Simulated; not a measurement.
# Run report: Md⁺, atomic calculation

System: the Md⁺ ion in the configuration [Rn] 5f12 7s2 (5f5/2: 6, 5f7/2: 6).
Method: Dirac Kohn-Sham, PBE, spin-unpolarised, spherical densities, finite nucleus (the in-house radial solver).

### Results in brief

| quantity | value |
| --- | --- |
| outcome | converged |
| total energy | −35810.7915 hartree |
| kinetic energy | 46423.9428 hartree |
| electron–nucleus energy | −94799.1472 hartree |
| Hartree energy | 13135.8600 hartree |
| exchange–correlation energy | −571.447089 hartree |
| radius at density 0.001 e/bohr³ | 4.63 bohr |
| SCF iterations | 16 |
| hardware | 1 CPU thread, shared host |

### Input
```
Z 101
configuration [Rn] 5f6 5f6 7s2
relativity Dirac
functional pbe,pbe
spin unpolarised
j_filling energy
nucleus finite rms 5.8921 fm
c 137.035999084
```

Energies in input and log are in hartree, lengths in bohr (the nuclear radius in fm).

### Log
```
1s1/2   1   2.0000       -5357.21031142
2s1/2   1   2.0000       -1038.29240030
2p1/2   1   2.0000       -1006.20363465
2p3/2   1   4.0000        -779.89375657
3s1/2   1   2.0000        -269.93614302
3p1/2   1   2.0000        -254.85873288
3p3/2   1   4.0000        -201.45580219
3d3/2   1   4.0000        -177.72472710
3d5/2   1   6.0000        -167.54506691
4s1/2   1   2.0000         -72.63512840
4p1/2   1   2.0000         -65.56245911
4p3/2   1   4.0000         -51.00063647
4d3/2   1   4.0000         -39.84287355
4d5/2   1   6.0000         -37.27259415
4f5/2   1   6.0000         -22.56998507
4f7/2   1   8.0000         -21.85170313
5s1/2   1   2.0000         -17.08614056
5p1/2   1   2.0000         -14.13762234
5p3/2   1   4.0000         -10.33332758
5d3/2   1   4.0000          -6.01572803
5d5/2   1   6.0000          -5.45393227
5f5/2   1   6.0000          -0.71103601
5f7/2   1   6.0000          -0.62829771
6s1/2   1   2.0000          -2.70809351
6p1/2   1   2.0000          -1.81490938
6p3/2   1   4.0000          -1.21278462
7s1/2   1   2.0000          -0.41035060
Etot -35810.791456546474
Ekin 46423.94283110401
Encl -94799.14719018768
Eh 13135.859991507345
Exc -571.4470889701511
err 1.4016972230657901e-08
it 16
```

### Orbitals

| orbital | occupation | energy (eV) | ⟨r⟩ (bohr) | outer maximum (bohr) |
| --- | --- | --- | --- | --- |
| 1s | 2 | −145777.1 | 0.01181 | 0.00678 |
| 2s | 2 | −28253.4 | 0.04866 | 0.0418 |
| 2p1/2 | 2 | −27380.2 | 0.03877 | 0.0289 |
| 2p3/2 | 4 | −21222.0 | 0.05031 | 0.0391 |
| 3s | 2 | −7345.3 | 0.1274 | 0.119 |
| 3p1/2 | 2 | −6935.1 | 0.1188 | 0.109 |
| 3p3/2 | 4 | −5481.9 | 0.1394 | 0.129 |
| 3d3/2 | 4 | −4836.1 | 0.1196 | 0.0986 |
| 3d5/2 | 6 | −4559.1 | 0.1255 | 0.104 |
| 4s | 2 | −1976.5 | 0.2746 | 0.263 |
| 4p1/2 | 2 | −1784.0 | 0.2712 | 0.258 |
| 4p3/2 | 4 | −1387.8 | 0.3103 | 0.296 |
| 4d3/2 | 4 | −1084.2 | 0.3037 | 0.282 |
| 4d5/2 | 6 | −1014.2 | 0.3148 | 0.293 |
| 4f5/2 | 6 | −614.161 | 0.2970 | 0.244 |
| 4f7/2 | 8 | −594.615 | 0.3023 | 0.248 |
| 5s | 2 | −464.938 | 0.5567 | 0.535 |
| 5p1/2 | 2 | −384.704 | 0.5724 | 0.545 |
| 5p3/2 | 4 | −281.184 | 0.6542 | 0.619 |
| 5d3/2 | 4 | −163.696 | 0.7130 | 0.654 |
| 5d5/2 | 6 | −148.409 | 0.7408 | 0.677 |
| 6s | 2 | −73.691 | 1.221 | 1.12 |
| 6p1/2 | 2 | −49.386 | 1.353 | 1.20 |
| 6p3/2 | 4 | −33.002 | 1.624 | 1.42 |
| 5f5/2 | 6 | −19.348 | 1.029 | 0.793 |
| 5f7/2 | 6 | −17.097 | 1.064 | 0.810 |
| 7s | 2 | −11.166 | 3.267 | 2.86 |

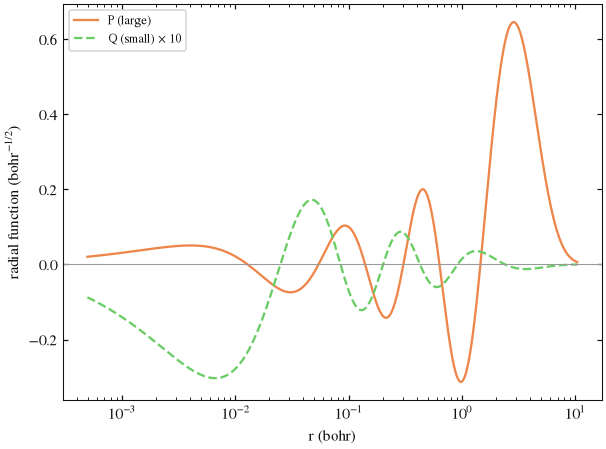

Figure 1. The large and small radial components of the 7s1/2 spinor. The spinor has κ = −1: the large component has l = 0 and 6 radial nodes (r = 0.0129, 0.0543, 0.140, 0.304, 0.634 and 1.46 bohr), the small one has l = 1. The small component carries 0.0056 % of the norm; ⟨r⟩ = 3.27 bohr and the eigenvalue is −11.2 eV.

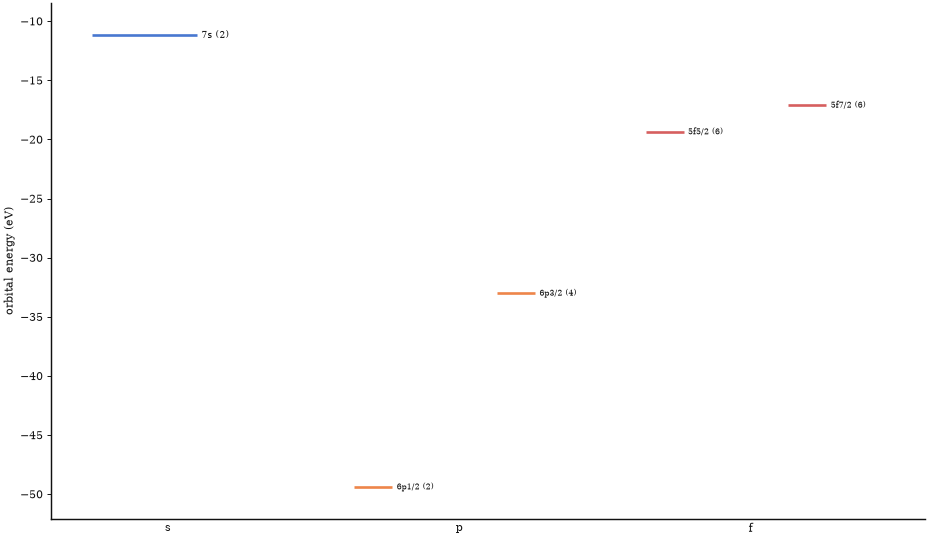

Figure 2. The outer levels are drawn (occupations in brackets, the lower j at the left of each column). The highest occupied level is 7s at −11.2 eV. From the top down the occupied levels run 7s (−11.2 eV), 5f7/2 (−17.1 eV), 5f5/2 (−19.3 eV), 6p3/2 (−33.0 eV), 6p1/2 (−49.4 eV). Spin-orbit splittings: 5f 2.25 eV, 6p 16.4 eV. The open 5f shell lies under a filled one.

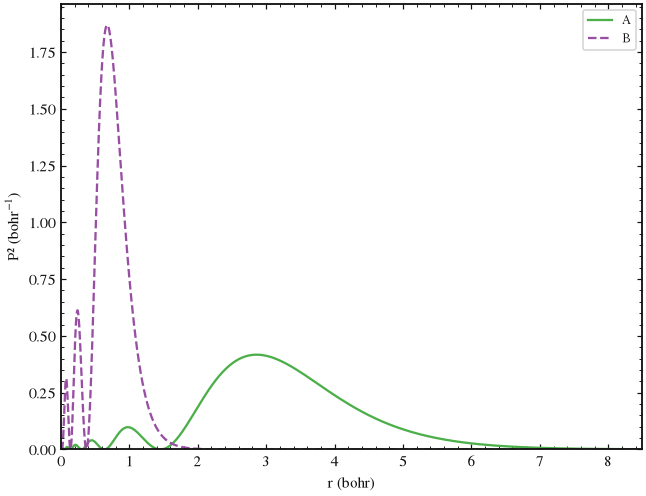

Figure 3. The radial probability densities P² (large components) of 5d5/2 and 7s. A is 7s; B is 5d5/2. 5d5/2: outer maximum at 0.677 bohr, ⟨r⟩ = 0.741 bohr, 2 nodes, eigenvalue −148.4 eV; 7s: outer maximum at 2.86 bohr, ⟨r⟩ = 3.27 bohr, 6 nodes, eigenvalue −11.2 eV. The innermost lobes are too small to be seen at this scale.

Run time: the run behind this took 0.33 s (wall time) on one thread (processor not recorded).
